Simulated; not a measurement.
# The substitutional impurity Mn_Al in AlN (P6_3mc) at charge 0

How does the lattice of AlN (P6_3mc) respond to Mn_Al at charge 0, and which states lie at the filling edge? The model is a cell of 72 host atoms with 1 Al taken out and 1 Mn put in.

Main program and level: unnamed code; plane-wave PAW DFT, r2SCAN; relaxation and single points of a defect supercell.

In doubt: warnings of the run leave room for a lower electronic state, so energies may not be the lowest and differences between runs may mislead.

### Step 1. Set-up

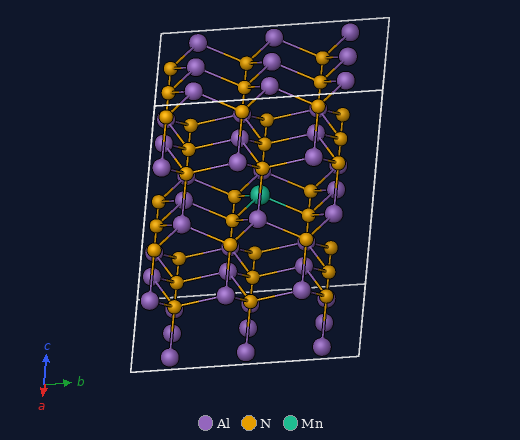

The cell as given, slightly off an axis (aluminium purple, nitrogen orange, manganese teal). Some periodic images of atoms are drawn too.

The cell holds 72 atoms: 35 Al, 36 N and 1 Mn. Cell: a = 9.320 Å, b = 9.320 Å, c = 9.956 Å, α = 90.0°, β = 90.0°, γ = 120.0°. It derives from AlN (space group P6_3mc). Nearest the centre at fractional (0.444, 0.556, 0.500): Mn34 at 0.00 Å, N11 at 1.89 Å, N43 at 1.89 Å, N35 at 1.89 Å, N40 at 1.90 Å, Al9 at 3.07 Å, Al13 at 3.07 Å, Al41 at 3.07 Å.

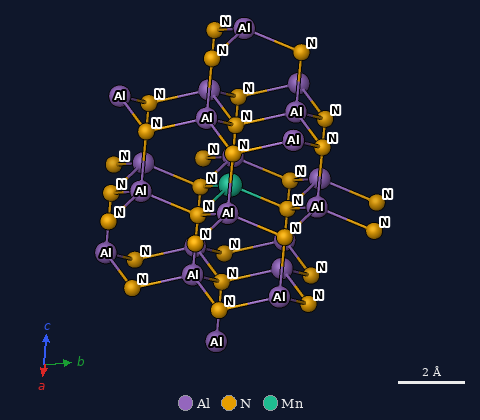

The atoms within 5 Å of the centre.

Coordinates:

```xyz
72
Lattice="9.3196 0.0000 0.0000 -4.6598 8.0710 0.0000 0.0000 0.0000 9.9565" Properties=species:S:1:pos:R:3 pbc="T T T"
Al    1.5533    0.8968    2.4852
Al    0.0000    1.7936    4.9743
N     1.5533    0.8968    4.3848
N     0.0000    1.7936    1.8957
Al    1.5533    0.8968    7.4634
Al    0.0000    1.7936    9.9525
N     1.5533    0.8968    9.3631
N     0.0000    1.7936    6.8739
Al    0.0000    3.5871    2.4852
Al   -1.5533    4.4839    4.9743
N     0.0000    3.5871    4.3848
N    -1.5533    4.4839    1.8957
Al    0.0000    3.5871    7.4634
Al   -1.5533    4.4839    9.9525
N     0.0000    3.5871    9.3631
N    -1.5533    4.4839    6.8739
Al   -1.5533    6.2774    2.4852
Al   -3.1065    7.1742    4.9743
N    -1.5533    6.2774    4.3848
N    -3.1065    7.1742    1.8957
Al   -1.5533    6.2774    7.4634
Al   -3.1065    7.1742    9.9525
N    -1.5533    6.2774    9.3631
N    -3.1065    7.1742    6.8739
Al    4.6598    0.8968    2.4852
Al    3.1065    1.7936    4.9743
N     4.6598    0.8968    4.3848
N     3.1065    1.7936    1.8957
Al    4.6598    0.8968    7.4634
Al    3.1065    1.7936    9.9525
N     4.6598    0.8968    9.3631
N     3.1065    1.7936    6.8739
Al    3.1065    3.5871    2.4852
Mn    1.5533    4.4839    4.9743
N     3.1065    3.5871    4.3848
N     1.5533    4.4839    1.8957
Al    3.1065    3.5871    7.4634
Al    1.5533    4.4839    9.9525
N     3.1065    3.5871    9.3631
N     1.5533    4.4839    6.8739
Al    1.5533    6.2774    2.4852
Al    0.0000    7.1742    4.9743
N     1.5533    6.2774    4.3848
N     0.0000    7.1742    1.8957
Al    1.5533    6.2774    7.4634
Al    0.0000    7.1742    9.9525
N     1.5533    6.2774    9.3631
N     0.0000    7.1742    6.8739
Al    7.7663    0.8968    2.4852
Al    6.2130    1.7936    4.9743
N     7.7663    0.8968    4.3848
N     6.2130    1.7936    1.8957
Al    7.7663    0.8968    7.4634
Al    6.2130    1.7936    9.9525
N     7.7663    0.8968    9.3631
N     6.2130    1.7936    6.8739
Al    6.2130    3.5871    2.4852
Al    4.6598    4.4839    4.9743
N     6.2130    3.5871    4.3848
N     4.6598    4.4839    1.8957
Al    6.2130    3.5871    7.4634
Al    4.6598    4.4839    9.9525
N     6.2130    3.5871    9.3631
N     4.6598    4.4839    6.8739
Al    4.6598    6.2774    2.4852
Al    3.1065    7.1742    4.9743
N     4.6598    6.2774    4.3848
N     3.1065    7.1742    1.8957
Al    4.6598    6.2774    7.4634
Al    3.1065    7.1742    9.9525
N     4.6598    6.2774    9.3631
N     3.1065    7.1742    6.8739
```

Screening for the image-charge correction: ε∞ = (4.49, 4.49, 4.72), ε0 = (8.15, 8.15, 9.65), computed on the host (DFPT, PBEsol, on the r2SCAN cell), and a cell off the functional's own equilibrium shifts the ionic part.

The cell's shortest repeat is 9.3 Å.

The run is spin-polarised, with the moment locked to 2 μB.

### Step 2. Relaxing the atoms, r2SCAN

Each atom starts 0.05 Å or so off its site in a random direction: a symmetric start keeps its symmetry, and would miss off-centre moves and Jahn–Teller distortions. Forces are taken at one point at (¼, ¼, ¼). The moment is locked at 2 μB to get this spin state; other moments, where tried, are runs of their own.

q0_M2.relax/input.yaml reads:

```yaml
crystal:
  lattice:
    - [9.31956554, 9.0e-08, 0.0]
    - [-4.65978284, 8.07098046, 0.0]
    - [0.0, 0.0, 9.95647772]
  atoms:
    - { symbol: Al, position: [0.22222222, 0.11111111, 0.24960167] }
    - { symbol: Al, position: [0.11111111, 0.22222222, 0.49960167] }
    - { symbol: "N", position: [0.22222222, 0.11111111, 0.44039833] }
    - { symbol: "N", position: [0.11111111, 0.22222222, 0.19039833] }
    - { symbol: Al, position: [0.22222222, 0.11111111, 0.74960167] }
    - { symbol: Al, position: [0.11111111, 0.22222222, 0.99960167] }
    - { symbol: "N", position: [0.22222222, 0.11111111, 0.94039833] }
    - { symbol: "N", position: [0.11111111, 0.22222222, 0.69039833] }
    - { symbol: Al, position: [0.22222222, 0.44444444, 0.24960167] }
    - { symbol: Al, position: [0.11111111, 0.55555556, 0.49960167] }
    - { symbol: "N", position: [0.22222222, 0.44444444, 0.44039833] }
    - { symbol: "N", position: [0.11111111, 0.55555556, 0.19039833] }
    - { symbol: Al, position: [0.22222222, 0.44444444, 0.74960167] }
    - { symbol: Al, position: [0.11111111, 0.55555556, 0.99960167] }
    - { symbol: "N", position: [0.22222222, 0.44444444, 0.94039833] }
    - { symbol: "N", position: [0.11111111, 0.55555556, 0.69039833] }
    - { symbol: Al, position: [0.22222222, 0.77777778, 0.24960167] }
    - { symbol: Al, position: [0.11111111, 0.88888889, 0.49960167] }
    - { symbol: "N", position: [0.22222222, 0.77777778, 0.44039833] }
    - { symbol: "N", position: [0.11111111, 0.88888889, 0.19039833] }
    - { symbol: Al, position: [0.22222222, 0.77777778, 0.74960167] }
    - { symbol: Al, position: [0.11111111, 0.88888889, 0.99960167] }
    - { symbol: "N", position: [0.22222222, 0.77777778, 0.94039833] }
    - { symbol: "N", position: [0.11111111, 0.88888889, 0.69039833] }
    - { symbol: Al, position: [0.55555556, 0.11111111, 0.24960167] }
    - { symbol: Al, position: [0.44444444, 0.22222222, 0.49960167] }
    - { symbol: "N", position: [0.55555556, 0.11111111, 0.44039833] }
    - { symbol: "N", position: [0.44444444, 0.22222222, 0.19039833] }
    - { symbol: Al, position: [0.55555556, 0.11111111, 0.74960167] }
    - { symbol: Al, position: [0.44444444, 0.22222222, 0.99960167] }
    - { symbol: "N", position: [0.55555556, 0.11111111, 0.94039833] }
    - { symbol: "N", position: [0.44444444, 0.22222222, 0.69039833] }
    - { symbol: Al, position: [0.55555556, 0.44444444, 0.24960167] }
    - { symbol: Mn, position: [0.44444444, 0.55555556, 0.49960167], spin: 2.0 }
    - { symbol: "N", position: [0.55555556, 0.44444444, 0.44039833] }
    - { symbol: "N", position: [0.44444444, 0.55555556, 0.19039833] }
    - { symbol: Al, position: [0.55555556, 0.44444444, 0.74960167] }
    - { symbol: Al, position: [0.44444444, 0.55555556, 0.99960167] }
    - { symbol: "N", position: [0.55555556, 0.44444444, 0.94039833] }
    - { symbol: "N", position: [0.44444444, 0.55555556, 0.69039833] }
    - { symbol: Al, position: [0.55555556, 0.77777778, 0.24960167] }
    - { symbol: Al, position: [0.44444444, 0.88888889, 0.49960167] }
    - { symbol: "N", position: [0.55555556, 0.77777778, 0.44039833] }
    - { symbol: "N", position: [0.44444444, 0.88888889, 0.19039833] }
    - { symbol: Al, position: [0.55555556, 0.77777778, 0.74960167] }
    - { symbol: Al, position: [0.44444444, 0.88888889, 0.99960167] }
    - { symbol: "N", position: [0.55555556, 0.77777778, 0.94039833] }
    - { symbol: "N", position: [0.44444444, 0.88888889, 0.69039833] }
    - { symbol: Al, position: [0.88888889, 0.11111111, 0.24960167] }
    - { symbol: Al, position: [0.77777778, 0.22222222, 0.49960167] }
    - { symbol: "N", position: [0.88888889, 0.11111111, 0.44039833] }
    - { symbol: "N", position: [0.77777778, 0.22222222, 0.19039833] }
    - { symbol: Al, position: [0.88888889, 0.11111111, 0.74960167] }
    - { symbol: Al, position: [0.77777778, 0.22222222, 0.99960167] }
    - { symbol: "N", position: [0.88888889, 0.11111111, 0.94039833] }
    - { symbol: "N", position: [0.77777778, 0.22222222, 0.69039833] }
    - { symbol: Al, position: [0.88888889, 0.44444444, 0.24960167] }
    - { symbol: Al, position: [0.77777778, 0.55555556, 0.49960167] }
    - { symbol: "N", position: [0.88888889, 0.44444444, 0.44039833] }
    - { symbol: "N", position: [0.77777778, 0.55555556, 0.19039833] }
    - { symbol: Al, position: [0.88888889, 0.44444444, 0.74960167] }
    - { symbol: Al, position: [0.77777778, 0.55555556, 0.99960167] }
    - { symbol: "N", position: [0.88888889, 0.44444444, 0.94039833] }
    - { symbol: "N", position: [0.77777778, 0.55555556, 0.69039833] }
    - { symbol: Al, position: [0.88888889, 0.77777778, 0.24960167] }
    - { symbol: Al, position: [0.77777778, 0.88888889, 0.49960167] }
    - { symbol: "N", position: [0.88888889, 0.77777778, 0.44039833] }
    - { symbol: "N", position: [0.77777778, 0.88888889, 0.19039833] }
    - { symbol: Al, position: [0.88888889, 0.77777778, 0.74960167] }
    - { symbol: Al, position: [0.77777778, 0.88888889, 0.99960167] }
    - { symbol: "N", position: [0.88888889, 0.77777778, 0.94039833] }
    - { symbol: "N", position: [0.77777778, 0.88888889, 0.69039833] }
  host:
    repeats: [3, 3, 2]
    atoms:
      - { symbol: Al, position: [0.66666667, 0.33333333, 0.49920333] }
      - { symbol: Al, position: [0.33333333, 0.66666667, 0.99920333] }
      - { symbol: "N", position: [0.66666667, 0.33333333, 0.88079667] }
      - { symbol: "N", position: [0.33333333, 0.66666667, 0.38079667] }
basis:
  ecutwfc: 500
  xc_grid: 2
hamiltonian:
  xc: r2scan
  pseudopotentials: { kind: paw, paw: { folder: soft_1 } }
kpoints:
  mp_grid: { grid: [1, 1, 1], shift: [0.25, 0.25, 0.25] }
magnetization:
  spin_polarized: true
  initial_magnetization: 2
  spin_locking: { lock_magnetization: hard }
scf:
  occupations: { method: fixed }
  max_iter: 100
output:
  forces: true
  charged_corrections:
    epsilon: [4.49, 4.49, 4.72]
    static_epsilon: [8.15, 8.15, 9.65]
    defect_position: [0.444444, 0.555556, 0.499602]
relax:
  f_tol: 0.02
  max_steps: 80
  random_displacement: { amplitude: 0.05, seed: 4633 }
checkpoint:
  write: "../q0_M2.relax.run"
  compress: false
  write_wavefunctions: true
  write_every: 100000
```

On the command line:

```console
$ dft run input.yaml --threads 8 --pin off --max-ram 15073MiB --backend cpu --events-out ev --progress --plain --runs-dir out
```

Numbers of over 12 decimals in the logs are rounded to 6 here.

What it wrote:

```text
[... repeated set-up lines and file paths are left out, and long positions are rounded to six places ...]
Warning: This run holds its total moment fixed (magnetization.spin_locking.lock_magnetization: hard) and mixes its density by anderson or broyden (scf.mixing.algorithm, typed or taken by auto). [...]
Engine: dft, x86_64-unknown-linux-gnu
Pseudopotentials: kind: paw
Pseudopotential: Al, paw, valence charge 3, recommended cutoff 500 eV (meta_gga), soft_1/Al.paw
Pseudopotential: N, paw, valence charge 5, recommended cutoff 500 eV (meta_gga), soft_1/N.paw
Pseudopotential: Mn, paw, valence charge 15, recommended cutoff 500 eV (meta_gga), soft_1/Mn.paw
Functional definition: r2SCAN
  parameter k0 = 0.174
  parameter k1 = 0.065
  parameter a1 = 4.9479
  exchange = r2scan_x(k0 = k0, k1 = k1, a1 = a1)
  correlation = r2scan_c
Crystal: 72 atoms, lattice volume = 748.907 Å³
Basis set: ecut = 500 eV, 18913 PW (Γ), exchange–correlation on 144×144×150 points (8 copies of the dense FFT grid, shifted against one another)
Bands: 223, of which v1, the nominal top of the filled ones, is band 150 counted from 1 (149 counted from 0)
Symmetry: 1 space group operations
k-points: 1
Non-local potential: Al, projectors of the file, l = 0: 2, l = 1: 2, l = 2: 1
Non-local potential: N, projectors of the file, l = 0: 2, l = 1: 2, l = 2: 1
Non-local potential: Mn, projectors of the file, l = 0: 3, l = 1: 2, l = 2: 3, l = 3: 1
PAW form: soft (Blöchl's): semilocal exchange-correlation on the pseudo side does not see the compensation charge
PAW frozen core: Al, regenerated for the run's functional (the file was generated under x = pbe(κ = 0.804, μ = 0.219515), c = pbe(β = 0.066725))
PAW frozen core: N, regenerated for the run's functional (the file was generated under x = pbe(κ = 0.804, μ = 0.219515), c = pbe(β = 0.066725))
PAW frozen core: Mn, regenerated for the run's functional (the file was generated under x = pbe(κ = 0.804, μ = 0.219515), c = pbe(β = 0.066725))
PAW one-centre angular grid: Al, 302 points (default); XC on 160 Gauss nodes
PAW one-centre angular grid: N, 302 points (default); XC on 160 Gauss nodes
PAW one-centre angular grid: Mn, 590 points (default); XC on 160 Gauss nodes
Initial density: superposition of atomic densities (chi_scale 0.1, normalization cell, long waves kept (reshape's long-wave potential 0.37 eV rms))
Starting moments: Σ|m| = 2 μB on 1 of 72 sites
Initial wavefunctions: pseudopotential atomic-orbital guess
Functional: x = r2scan, c = r2scan; τ floored in thin density (d = 2e-4 eV/Å³)
SCF iter   1: F=—  HF=-36827.282592 eV  |F-HF|=—  |Δ(HF+E_count)|=         —  Δρ=9.19e-2 (↑8.16e-2 ↓9.19e-2)  dr2=3.06e2  dr2_τ=4.60e0  dr2_m=6.54e-1  M=2.000 μB ∫|m|=2.526 μB  β_m=1.20  ethr=3.10e-3  ⟨swp⟩=4.5  Hψ=1463  notcnv=0  defer=140
preconditioner: auto → Resta (q_TF=auto, 2.342 Å⁻¹)  ε∞=3.5  [insulator: Δε(μ)=0.050 eV  Ē_g=14.783 eV  n_scr=162 (ndim 8)  ℏωp=23.2 eV  f_vac=0.000  ε∞_Penn≈3.5]
spin=Collinear: Resta preconditioning applied to the charge; magnetization (m = ρ↑ − ρ↓) channel mixes plain (no charge-response kernel on spin).
SCF iter   2: F=—  HF=-36794.441673 eV  |F-HF|=—  |Δ(HF+E_count)|=    3.28e1  Δρ=6.62e-2 (↑6.30e-2 ↓6.62e-2)  dr2=1.44e2  dr2_τ=9.50e-1  dr2_m=3.30e-1  M=2.000 μB ∫|m|=2.781 μB  β_m=1.20  ethr=3.10e-3  ⟨swp⟩=5.0  Hψ=1333  notcnv=0  defer=139  κ⁻¹=1.0e0(r=1)
SCF iter   3: F=—  HF=-36783.795074 eV  |F-HF|=—  |Δ(HF+E_count)|=    1.06e1  Δρ=3.07e-2 (↑3.07e-2 ↓2.86e-2)  dr2=2.79e1  dr2_τ=2.01e-1  dr2_m=5.21e-1  M=2.000 μB ∫|m|=2.378 μB  β_m=1.20  ethr=3.10e-3  ⟨swp⟩=3.0  Hψ=780  notcnv=0  defer=137  κ⁻¹=3.5e-2(r=2)
SCF iter   4: F=—  HF=-36781.698007 eV  |F-HF|=—  |Δ(HF+E_count)|=    2.10e0  Δρ=1.97e-2 (↑1.63e-2 ↓1.97e-2)  dr2=5.77e0  dr2_τ=7.18e-2  dr2_m=3.37e-1  M=2.000 μB ∫|m|=2.492 μB  β_m=1.20  ethr=3.10e-3  ⟨swp⟩=2.0  Hψ=768  notcnv=0  defer=141  κ⁻¹=7.2e-3(r=3)
[...]
relax step   8: F+E_penalty+E_count = -36785.53654006 eV  Δ(F+E_penalty+E_count) = -1.012e-3 eV  max|allowed force component| = 4.470e-2 eV/Å  Δτ_max = 0.0045 Å  (15 SCF iters, accepted)
relax step  10: F+E_penalty+E_count = -36785.53679515 eV  Δ(F+E_penalty+E_count) = -9.447e-6 eV  max|allowed force component| = 6.018e-3 eV/Å  Δτ_max = 0.0000 Å  (9 SCF iters, accepted)
NSCF: frozen V_eff on 1 k-points
[...]
SCF 11 converged in 2 iterations: F = -36785.536795 eV  dr2 = 1.20e-8
NSCF: frozen V_eff on 1 k-points
[...]
SCF converged after 2 iterations
Stability not checked: this state was not tested for a lower state beside it, because the mixer in use, unlike msr1, does not test its closes by its own steps (another_mixer; see scf.mixing.algorithm and scf.lower_state_search)
Magnetization: 2.0000 μB (151.0000 up, 149.0000 down)
Absolute magnetization: 2.7698 μB (∫|ρ↑−ρ↓|, with the PAW one-centre terms)
Spin contamination: 0.8199 ħ² per cell (⟨S²⟩ above its minimum at these occupations)
Per-site moments (μB) at R_I (Å): [(2.2547857367157077e-5, 0.777898), (0.00103853, 0.766447), (0.000154125, 0.777831), [... 69 left out ...]
Free energy (F): -36785.536795 eV
Harris-Foulkes:  -36785.536795 eV  (|F-HF|=1.69e-7)
Internal energy: -36785.536795 eV  (E = F + TS)
E sigma→0 (E₀):  -36785.536795 eV
Fermi energy:    9.069427 (↑ 8.624477, ↓ 9.069427) eV
--- Per-component energies (eV) ---
  E_band       = 82.822578
  E_kinetic    = 5968.788418
  E_local      = -11169.933158  (includes V_loc(G=0)·N_el)
  E_nonlocal   = 2021.085864
  E_hartree    = 4317.940613
  E_xc         = -3534.210934
  E_vxc        = -4364.104034  (∫ρ·V_xc dr)
  E_paw        = -22640.957744  (= ΣΔE_a)
  E_vpaw       = -1244.827974  (= ΣTr[D̂ρ^β])
  E_aug_tail   = 0.000549  (compensation charges beyond the density's cutoff)
  E_vtau       = 235.931390  (kinetic-family band-sum trace: ∫τ·v_τ [+ j·A + Jᵃ·Aᵃ] dr)
  E_ewald      = -11744.799244
  E_core_change = -3.451159  (= ΣΔE_core)
  E_smearing   = -0.000000  (= −TS)
  E_closure    = 0.000000  (closes the sum)
  Σ components = -36785.536795   (vs F -36785.536795, Δ=0.00e0)
--- Forces (eV/Å), atoms counted from 1 ---
  atom   1  Al     0.00056533    -0.00060525    -0.00149415
  atom   2  Al     0.00053584    -0.00204676    -0.00063678
  [... 6 atoms left out ...]
  atom   9  Al    -0.00114836    -0.00165028     0.00038449
  [... 1 atom left out ...]
  atom  11  N     -0.00182389     0.00028020     0.00157625
  [... 1 atom left out ...]
  atom  13  Al    -0.00037569     0.00059593    -0.00049514
  [... 20 atoms left out ...]
  atom  34  Mn    -0.00407336     0.00277281    -0.00411354
  atom  35  N      0.00603305     0.00309443    -0.00059262
  [... 1 atom left out ...]
  atom  37  Al     0.00118963     0.00130500    -0.00082665
  [... 2 atoms left out ...]
  atom  40  N     -0.00172028    -0.00159082    -0.00090655
  atom  41  Al    -0.00057484     0.00125873    -0.00151040
  [... 1 atom left out ...]
  atom  43  N      0.00305228    -0.00172545    -0.00166345
  [... 1 atom left out ...]
  atom  45  Al     0.00137923    -0.00154841     0.00143615
  [... 27 atoms left out ...]
  max |Σ_I F_I| component: 1.18e-2 eV/Å
--- Band table (eV) ---
  k-point 0 ↑: bands = ["-74.5676", "-43.0264", "-41.7211", "-41.5903", [... 215 left out ...] "17.8704", "17.9083", "17.9594", "18.0039"]
  k-point 0 ↓: bands = ["-72.1340", "-39.8000", "-39.6682", "-39.6173", [... 215 left out ...] "17.8774", "17.9269", "17.9837", "18.0296"]
--- Relaxed structure (10 steps of the walk, 9 accepted, 0 SCFs on fresh bases) ---
  F+E_penalty+E_count = -36785.53679515 eV   max|allowed force component| = 6.018e-3 eV/Å
  atoms:
    - { symbol: Al, position: [0.221692, 0.110443, 0.249311] }
    - { symbol: Al, position: [0.109192, 0.219435, 0.499977] }
    [... 6 atoms left out ...]
    - { symbol: Al, position: [0.220015, 0.442850, 0.249458] }
    [... 1 atom left out ...]
    - { symbol: N, position: [0.211464, 0.437011, 0.439302] }
    [... 1 atom left out ...]
    - { symbol: Al, position: [0.220136, 0.443046, 0.748569] }
    [... 20 atoms left out ...]
    - { symbol: Mn, position: [0.443132, 0.554496, 0.497769] }
    - { symbol: N, position: [0.557522, 0.439769, 0.439116] }
    [... 1 atom left out ...]
    - { symbol: Al, position: [0.555718, 0.443463, 0.748677] }
    [... 2 atoms left out ...]
    - { symbol: N, position: [0.444306, 0.555627, 0.689624] }
    - { symbol: Al, position: [0.556382, 0.779337, 0.250240] }
    [... 1 atom left out ...]
    - { symbol: N, position: [0.562079, 0.788845, 0.439862] }
    [... 1 atom left out ...]
    - { symbol: Al, position: [0.556443, 0.779593, 0.748581] }
    [... 27 atoms left out ...]
```

Wall time 83 s (8 threads of AMD EPYC 9B45 (Zen 5), shared host); peak memory 2.9 GiB.

(Continued in part 2 of 2.)

[Logs are printed without paths, hosts, clocks, repeated set-up lines and the standing remarks that a program may print on its own settings, such as how far it seeks lower states.]

[Hosts, paths, dates, database ids (printed as entryN), source tags and the programs' standing remarks are cut or masked in the printed files.]

[A defect's name tells the site on which it was built; relaxed atoms can leave that site.]

[For some hosts the program warned that the k-mesh of the response run may be too coarse for force constants and the static dielectric constant; such warnings are not shown here.]
